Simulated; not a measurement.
# Vibrational spectrum of crystalline BAs

BAs in the cubic space group F4̄3m; a = 4.732 Å. Frequencies computed with LDA from displaced atoms in supercells that cover a 6 × 6 × 6 mesh of wavevectors (a plane-wave cutoff of 420 eV and 6 × 6 × 6 k-points for the unit cell), at the computed lattice constants. The density of states beside it is slightly smoothed.

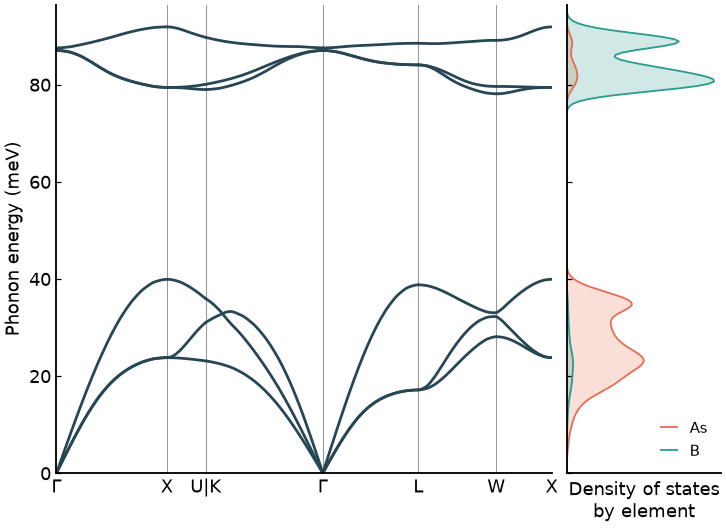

**What do the slopes of the acoustic branches at Γ tell?** The slopes of the acoustic branches next to Γ give speeds of sound towards X of 5.2 km/s for the two transverse waves and 7.3 km/s for the longitudinal one.

**What is the widest gap in the spectrum on these lines?** It runs from 39.9 to 78.1 meV, with three branches below it.

**What is the highest frequency on the path, in meV and in cm⁻¹?** 91.9 meV, which is 741 cm⁻¹.

**Which of the acoustic branches coincide along a line from Γ?** Along Γ–X, for example, the two lowest branches coincide: they are the transverse acoustic pair, which reaches 23.8 meV at X.

As has most of the kinetic energy under the gap (about 95 %), B over it (about 95 %).

Measured cost: 16 min on 8 threads of Arm Neoverse V1, shared host (finite-displacement phonons and thermal conductivity, LDA, BAs, 2 atoms in the unit cell, k-mesh 6×6×6, cutoff 420 eV, q-mesh 6×6×6, third-order supercell 3×3×3, dense mesh 23×23×23).
